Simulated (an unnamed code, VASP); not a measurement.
## CdTe in two plane-wave programs

Aim: how closely do two programs agree when they are given the same cell, functional and k mesh? The cell is taken from a series of VASP runs on this material, whose earlier steps may have relaxed, scaled or displaced it; both programs get it as it stands. Other levels of theory on this material are compared in a session of their own. Valence electrons are named where the data sets of a main pair hold unlike numbers.

Calculated with the unnamed code; plane waves, with VASP 6.6.1 beside it; band structure at PBEsol, spin-orbit coupling.

## Step 1: Set-up

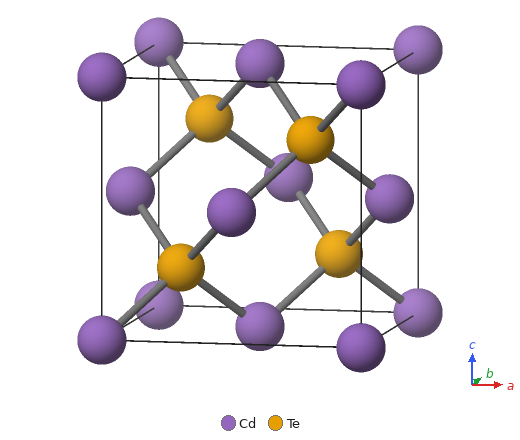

The cell as given, slightly off an axis (cadmium purple, tellurium orange). This picture shows the conventional cell, with its axes. Bonds to atoms that aren't drawn are left out. Some periodic images of atoms are drawn too.

Coordinates:

```cif
data_structure
_symmetry_space_group_name_H-M 'F-43m'
_symmetry_Int_Tables_number 216
_cell_length_a 6.4100
_cell_length_b 6.4100
_cell_length_c 6.4100
_cell_angle_alpha 90.000
_cell_angle_beta 90.000
_cell_angle_gamma 90.000
_cell_volume 263.37
loop_
_atom_site_label
_atom_site_type_symbol
_atom_site_symmetry_multiplicity
_atom_site_Wyckoff_symbol
_atom_site_fract_x
_atom_site_fract_y
_atom_site_fract_z
_atom_site_occupancy
Cd1 Cd 4 a 0.00000 0.00000 0.00000 1
Te1 Te 4 c 0.25000 0.25000 0.25000 1
```

## Step 2: unnamed code: band structure, PBEsol, spin-orbit coupling

The unnamed code runs on its fully relativistic PAW (standard-fr) files.

Levels along a path test the potential and the projectors away from the mesh points.

input.yaml reads:

```yaml
crystal:
  lattice:
    - [0.0, 3.205, 3.205]
    - [3.205, 0.0, 3.205]
    - [3.205, 3.205, 0.0]
  atoms:
    - { symbol: Cd, position: [0.0, 0.0, 0.0] }
    - { symbol: Te, position: [0.75, 0.75, 0.75] }
hamiltonian:
  xc: pbesol
  pseudopotentials: { kind: paw_fr }
magnetization:
  noncollinear: true
  spin_orbit: true
kpoints:
  mp_grid: { grid: [8, 8, 8] }
  band_path:
    path:
      - [0.0, 0.0, 0.0]
      - [0.16667, 0.0, 0.16667]
      - [0.33333, 0.0, 0.33333]
      - [0.5, 0.0, 0.5]
      - [0.5, 0.08333, 0.58333]
      - [0.5, 0.18333, 0.68333]
      - [0.5, 0.25, 0.75]
      - [0.45, 0.3, 0.75]
      - [0.40833, 0.34167, 0.75]
      - [0.35, 0.35, 0.7]
      - [0.225, 0.225, 0.45]
      - [0.075, 0.075, 0.15]
      - [0.03333, 0.03333, 0.03333]
      - [0.23333, 0.23333, 0.23333]
      - [0.4, 0.4, 0.4]
      - [0.51667, 0.46667, 0.51667]
      - [0.55833, 0.38333, 0.55833]
      - [0.60833, 0.28333, 0.60833]
      - [0.60833, 0.25, 0.64167]
      - [0.55833, 0.25, 0.69167]
      - [0.51667, 0.25, 0.73333]
      - [0.5, 0.3, 0.7]
      - [0.5, 0.38333, 0.61667]
      - [0.5, 0.48333, 0.51667]
      - [0.475, 0.475, 0.55]
      - [0.425, 0.425, 0.65]
      - [0.38333, 0.38333, 0.73333]
      - [0.59167, 0.18333, 0.59167]
      - [0.55, 0.1, 0.55]
      - [0.5, 0.0, 0.5]
    npoints: 1
scf:
  occupations: { method: gaussian, width: 0.02 }
  n_extra_bands: 14
output:
  forces: true
  stress: true
  eigenvalues: true
```

The run is started by

```bash
$ dft run input.yaml --threads 2 --pin off --max-ram 4608MiB --backend cpu --events-out ev --progress --plain --runs-dir out
```

Numbers of over 12 decimals in the logs are rounded to 6 here.

Output:

```text
scf.n_extra_bands = 14 over 36 filled bands (N_el = 36.0): the run solves 50 bands
Engine: dft, aarch64-unknown-linux-gnu
Pseudopotentials: kind: paw_fr
Pseudopotential: Cd, paw_fr, valence charge 20, recommended cutoff 420 eV (normal), Cd.paw#standard-fr
Pseudopotential: Te, paw_fr, valence charge 16, recommended cutoff 420 eV (normal), Te.paw#standard-fr
Functional definition: PBEsol
  exchange = pbesol_x
  correlation = pbesol_c
non-collinear run that drives no moment, with spin-orbit: no starting moment large enough to seed its density (crystal.atoms[].spin), no starting occupations that ask for one, no magnetisation constraint and no magnetic field, so the semilocal B_xc is pinned to zero
Crystal: 2 atoms, lattice volume = 65.844 Å³
Basis set: ecut = 420 eV, 1243 PW (Γ), exchange–correlation on 64×64×64 points (8 copies of the dense FFT grid, shifted against one another)
Bands: 50, of which v1, the nominal top of the filled ones, is band 36 counted from 1 (35 counted from 0)
Symmetry: 24 space group operations + 24 with time reversal
Magnetic group: BNS 216.75 (UNI 1577), of the structure as read, at distance tolerance 4.0e-5 Å
k-points: 29 of 512 (time reversal used)
Projection manifold: j_resolved (fully-relativistic pseudo-atomic orbitals)
Non-local potential: Cd, projectors of the file, l = 0: 3, l = 1: 4, l = 2: 4, l = 3: 2
Non-local potential: Te, projectors of the file, l = 0: 2, l = 1: 4, l = 2: 4, l = 3: 4
PAW form: soft (Blöchl's): semilocal exchange-correlation on the pseudo side does not see the compensation charge
PAW frozen core: Cd, regenerated for the run's functional, and the local potential with it (the file was generated under x = pbe(κ = 0.804, μ = 0.219515), c = pbe(β = 0.066725))
PAW frozen core: Te, regenerated for the run's functional, and the local potential with it (the file was generated under x = pbe(κ = 0.804, μ = 0.219515), c = pbe(β = 0.066725))
PAW one-centre angular grid: Cd, 590 points (default); XC on 64 Gauss nodes
PAW one-centre angular grid: Te, 590 points (default); XC on 64 Gauss nodes
Initial density: superposition of atomic densities (chi_scale 0.1, normalization cell, long waves kept (reshape's long-wave potential 0.00 eV rms))
Initial wavefunctions: pseudopotential atomic-orbital guess
Functional: x = pbesol(κ = 0.804, μ = 0.123457), c = pbesol(β = 0.046)
SCF iter   1: F=—  HF=-15091.686308 eV  |F-HF|=—  |Δ(HF+E_count)|=         —  Δρ=2.16e-2  dr2=2.14e-1  dr2_m=0.00e0 (ungated)  ethr=3.10e-3  |M|=0.00e0 ∫|m|=0.00e0 μB  |m|>n=0.0e0 m-floor=0.0e0 τ_xc=0.0e0  β_m=0.30  ⟨swp⟩=8.7  Hψ=7695  notcnv=0  defer=51
preconditioner: auto → none  [insulator: Δε(μ)=0.465 eV  Ē_g=13.612 eV  σ=0.020 eV  W_gap=1.00  n_scr=14 (ndim 8)  ℏωp=19.4 eV  f_vac=0.142  D(μ)=0.00/eV (n_scr^D=0)  ε∞_Penn≈3.0]
SCF iter   2: F=—  HF=-15091.639060 eV  |F-HF|=—  |Δ(HF+E_count)|=   4.72e-2  Δρ=1.26e-2  dr2=7.36e-2  dr2_m=0.00e0 (ungated)  ethr=5.95e-4  |M|=0.00e0 ∫|m|=0.00e0 μB  |m|>n=0.0e0 m-floor=0.0e0 τ_xc=0.0e0  β_m=0.47  ⟨swp⟩=3.0  Hψ=2548  notcnv=0  defer=222
SCF iter   3: F=—  HF=-15091.624218 eV  |F-HF|=—  |Δ(HF+E_count)|=   1.48e-2  Δρ=3.73e-3  dr2=5.66e-3  dr2_m=0.00e0 (ungated)  ethr=2.04e-4  |M|=0.00e0 ∫|m|=0.00e0 μB  |m|>n=0.0e0 m-floor=0.0e0 τ_xc=0.0e0  β_m=0.50  ⟨swp⟩=2.0  Hψ=2224  notcnv=0  defer=222
SCF iter   4: F=—  HF=-15091.623349 eV  |F-HF|=—  |Δ(HF+E_count)|=   8.69e-4  Δρ=6.34e-4  dr2=9.79e-5  dr2_m=0.00e0 (ungated)  ethr=1.57e-5  |M|=0.00e0 ∫|m|=0.00e0 μB  |m|>n=0.0e0 m-floor=0.0e0 τ_xc=0.0e0  β_m=0.55  ⟨swp⟩=2.0  Hψ=1930  notcnv=0  defer=222
SCF iter   5: F=—  HF=-15091.623370 eV  |F-HF|=—  |Δ(HF+E_count)|=   2.10e-5  Δρ=1.71e-4  dr2=7.18e-6  dr2_m=0.00e0 (ungated)  ethr=2.72e-7  |M|=0.00e0 ∫|m|=0.00e0 μB  |m|>n=0.0e0 m-floor=0.0e0 τ_xc=0.0e0  β_m=0.69  ⟨swp⟩=2.0  Hψ=2038  notcnv=0  defer=222
SCF iter   6: F=—  HF=-15091.623375 eV  |F-HF|=—  |Δ(HF+E_count)|=   4.52e-6  Δρ=2.05e-5  dr2=3.94e-7  dr2_m=0.00e0 (ungated)  ethr=1.99e-8  |M|=0.00e0 ∫|m|=0.00e0 μB  |m|>n=0.0e0 m-floor=0.0e0 τ_xc=0.0e0  β_m=0.71  ⟨swp⟩=2.3  Hψ=1849  notcnv=0  defer=222
SCF iter   7: F=-15091.623375 eV  HF=-15091.623375 eV  |F-HF|=1.89e-9  |Δ(HF+E_count)|=   5.90e-8  Δρ=5.41e-6  dr2=1.98e-8  dr2_m=0.00e0 (ungated)  ethr=2.78e-10  |M|=0.00e0 ∫|m|=0.00e0 μB  |m|>n=0.0e0 m-floor=0.0e0 τ_xc=0.0e0  ⟨swp⟩=11.8  Hψ=7097  notcnv=0
SCF 1 converged in 7 iterations: F = -15091.623375 eV  dr2 = 1.98e-8
  greatest PAW one-centre occupation: 1.000 electrons in one spin orbital (limit 2), on the Cd atom at site 0 (counted from 0), in its partial waves of l = 0
NSCF: frozen V_eff on 30 k-points
SCF converged after 7 iterations
Magnetization: |M| = 0.0000 μB,  M = (+0.0000, +0.0000, +0.0000) μB
Absolute magnetization: 0.0000 μB (∫|m|)
  site 0: m = (+0.0000, +0.0000, +0.0000) μB, |m| = 0.0000 μB  (R = 1.14 Å)
  site 1: m = (+0.0000, +0.0000, +0.0000) μB, |m| = 0.0000 μB  (R = 1.14 Å)
Free energy (F): -15091.623375 eV
Harris-Foulkes:  -15091.623375 eV  (|F-HF|=1.89e-9)
Internal energy: -15091.623375 eV  (E = F + TS)
E sigma→0 (E₀):  -15091.623375 eV
Fermi energy:    8.320217 eV
--- Per-component energies (eV) ---
  E_band       = -780.212443
  E_kinetic    = 686.908574
  E_local      = -5349.511113  (includes V_loc(G=0)·N_el)
  E_nonlocal   = -272.625914
  E_hartree    = 2700.159708
  E_xc         = -299.302566
  E_vxc        = -325.801325  (∫ρ·V_xc dr)
  E_paw        = -8603.229347  (= ΣΔE_a)
  E_vpaw       = -919.500654  (= ΣTr[D̂ρ^β])
  E_aug_tail   = -0.000209  (compensation charges beyond the density's cutoff)
  E_ewald      = -3954.745301
  E_core_change = 0.722793  (= ΣΔE_core)
  E_smearing   = -0.000000  (= −TS)
  E_closure    = -0.000000  (closes the sum)
  Σ components = -15091.623375   (vs F -15091.623375, Δ=0.00e0)
--- Forces (eV/Å), atoms counted from 1 ---
  atom   1  Cd    -0.00000000     0.00000000    -0.00000000
  atom   2  Te     0.00000000    -0.00000000     0.00000000
  max |Σ_I F_I| component: 1.58e-16 eV/Å
--- Stress (GPa, compression-positive) ---
        1.671827       0.000000      -0.000000
       -0.000000       1.671827       0.000000
        0.000000       0.000000       1.671827
  P = ⅓ Tr σ = 1.6718 GPa (16.718 kbar)
--- Band table (eV; the first three rows and the last of 29) ---
  k-point 0: bands = [... 32 lower, 8.0779, 8.0779, 8.0779, 8.0779, 8.5620, 8.5620, 12.0960, 12.0960, ... 10 higher]
  k-point 1: bands = [... 32 lower, 7.4196, 7.4196, 7.9144, 7.9304, 9.4709, 9.4709, 12.2639, 12.2639, ... 10 higher]
  k-point 2: bands = [... 32 lower, 7.0566, 7.0566, 7.5885, 7.6092, 9.7630, 9.7630, 12.7916, 12.7916, ... 10 higher]
  k-point 28: bands = [... 32 lower, 5.0117, 5.4678, 5.4719, 5.4918, 11.8823, 12.3054, 12.3691, 12.4409, ... 10 higher]
```

Wall time 20 s (2 threads of Arm Neoverse V2, shared host); peak memory 0.58 GiB; 40 s of CPU time.

The column dr2 measures how far the density is from self-consistency, as an energy; F and HF (Harris–Foulkes) agree once it is small.

## Step 3: VASP: band structure, PBEsol, spin-orbit coupling

The same cell, functional, mesh and smearing now go to VASP, with its own data sets.

Lines of VASP's logs that name or quote its potential files are left out.

INCAR reads:

```
SYSTEM = CdTe
PREC = Accurate
ENCUT = 400
EDIFF = 1E-06
NELM = 100
ISMEAR = 0
SIGMA = 0.02
LREAL = .FALSE.
ALGO = Normal
GGA = PS
LNONCOLLINEAR = .TRUE.
MAGMOM = 0 0 0 0 0 0
NBANDS = 30
GGA_COMPAT = .FALSE.
LASPH = .TRUE.
LSORBIT = .TRUE.
LORBIT = 11
LWAVE = .FALSE.
LCHARG = .FALSE.
KPAR = 4
ISIF = 2
```

POSCAR reads:

```
CdTe
1.0
    0.0000000000      3.2050000000      3.2050000000
    3.2050000000      0.0000000000      3.2050000000
    3.2050000000      3.2050000000      0.0000000000
Cd Te
1 1
Direct
    0.0000000000      0.0000000000      0.0000000000
    0.7500000000      0.7500000000      0.7500000000
```

KPOINTS reads:

```
Automatic mesh
0
Gamma
8 8 8
0 0 0
```

KPOINTS_OPT reads:

```
Line mode
16
Line-mode
Reciprocal
  0.00000000   0.00000000   0.00000000 GAMMA
  0.50000000   0.00000000   0.50000000 X

  0.50000000   0.00000000   0.50000000 X
  0.50000000   0.25000000   0.75000000 W

  0.50000000   0.25000000   0.75000000 W
  0.37500000   0.37500000   0.75000000 K

  0.37500000   0.37500000   0.75000000 K
  0.00000000   0.00000000   0.00000000 GAMMA

  0.00000000   0.00000000   0.00000000 GAMMA
  0.50000000   0.50000000   0.50000000 L

  0.50000000   0.50000000   0.50000000 L
  0.62500000   0.25000000   0.62500000 U

  0.62500000   0.25000000   0.62500000 U
  0.50000000   0.25000000   0.75000000 W

  0.50000000   0.25000000   0.75000000 W
  0.50000000   0.50000000   0.50000000 L

  0.50000000   0.50000000   0.50000000 L
  0.37500000   0.37500000   0.75000000 K

  0.62500000   0.25000000   0.62500000 U
  0.50000000   0.00000000   0.50000000 X
```

The projector-augmented-wave data sets are Cd and Te (PBE family, release 64).

The run is started by

```bash
$ mpirun -np 4 vasp_ncl
```

Output:

```text
[banner, memory and clock lines left out]
running    4 mpi-ranks, on    1 nodes
 distrk:  each k-point on    1 cores,    4 groups
 distr:  one band on    1 cores,    1 groups

 POSCAR found type information on POSCAR CdTe
 POSCAR found :  2 types and       2 ions
|                                                                             |
|               ----> ADVICE to this user running VASP <----                  |
|                                                                             |
|     You enforced a specific xc type in the INCAR file but a different       |
|     [... a line on the potential file left out ...]
|     I HOPE YOU KNOW WHAT YOU ARE DOING!                                     |
|                                                                             |

 LDA part: xc-table for (Slater+PW92), standard interpolation
 POSCAR, INCAR and KPOINTS ok, starting setup
 FFT: planning ... GRIDC
 FFT: planning ... GRID_SOFT
 FFT: planning ... GRID
 WAVECAR not read
 entering main loop
       N       E                     dE             d eps       ncg     rms          rms(c)
DAV:   1     0.963497678571E+02    0.96350E+02   -0.70156E+03  2596   0.850E+02
DAV:   2    -0.146857052272E+01   -0.97818E+02   -0.94324E+02  2876   0.241E+02
DAV:   3    -0.580548321726E+01   -0.43369E+01   -0.43129E+01  3056   0.522E+01
DAV:   4    -0.585855489292E+01   -0.53072E-01   -0.53061E-01  3214   0.498E+00
DAV:   5    -0.585916134774E+01   -0.60645E-03   -0.60645E-03  3010   0.526E-01    0.650E+00
DAV:   6    -0.561809217759E+01    0.24107E+00   -0.42296E-01  2772   0.918E+00    0.506E+00
DAV:   7    -0.560138283653E+01    0.16709E-01   -0.13148E-01  2868   0.240E+00    0.251E+00
DAV:   8    -0.560028265633E+01    0.11002E-02   -0.89035E-03  2874   0.984E-01    0.107E+00
DAV:   9    -0.560008637349E+01    0.19628E-03   -0.42880E-04  2976   0.207E-01    0.330E-01
DAV:  10    -0.560013363098E+01   -0.47257E-04   -0.32982E-04  2874   0.181E-01    0.610E-02
DAV:  11    -0.560014389856E+01   -0.10268E-04   -0.29371E-05  2972   0.675E-02    0.265E-02
DAV:  12    -0.560015507736E+01   -0.11179E-04   -0.18653E-05  3002   0.313E-02    0.207E-02
DAV:  13    -0.560015489392E+01    0.18344E-06   -0.76804E-07  2424   0.113E-02
   1 F= -.56001549E+01 E0= -.56001549E+01  d E =-.263191E-21  mag=    -0.0000    -0.0000     0.0000
 Start KPOINTS_OPT (optional k-point list driver)
k-point batch [1-43\160]
       N       E                     dE             ncg
DAV:   1     0.118780573109E+04   -0.15702E+05     2612
DAV:   2    -0.293368719437E+04   -0.41215E+04     2852
DAV:   3    -0.310693909594E+04   -0.17325E+03     3124
DAV:   4    -0.310910141307E+04   -0.21623E+01     3280
DAV:   5    -0.310912091826E+04   -0.19505E-01     3044
DAV:   6    -0.310912140360E+04   -0.48534E-03     3340
DAV:   7    -0.310912141528E+04   -0.11675E-04     2770
DAV:   8    -0.310912141562E+04   -0.34359E-06     2134
[...]
k-point batch [130-160\160]
       N       E                     dE             ncg
DAV:   1     0.595957102856E+04   -0.13685E+05     1860
DAV:   2     0.294445946383E+04   -0.30151E+04     2116
DAV:   3     0.281894634999E+04   -0.12551E+03     2232
DAV:   4     0.281755152432E+04   -0.13948E+01     2304
DAV:   5     0.281753957278E+04   -0.11952E-01     2224
DAV:   6     0.281753930428E+04   -0.26850E-03     2324
DAV:   7     0.281753929790E+04   -0.63791E-05     1964
DAV:   8     0.281753929772E+04   -0.18083E-06     1434
```

(Part 1 of 2 ends here.)

[Lines on the potential files, build, host, timing and source positions are cut from VASP's logs without a mark.]

[Logs are printed without paths, hosts, clocks, repeated set-up lines and the standing remarks that a program may print on its own settings, such as how far it seeks lower states.]

[Hosts, paths, dates, database ids (printed as entryN), source tags and the programs' standing remarks are cut or masked in the printed files.]
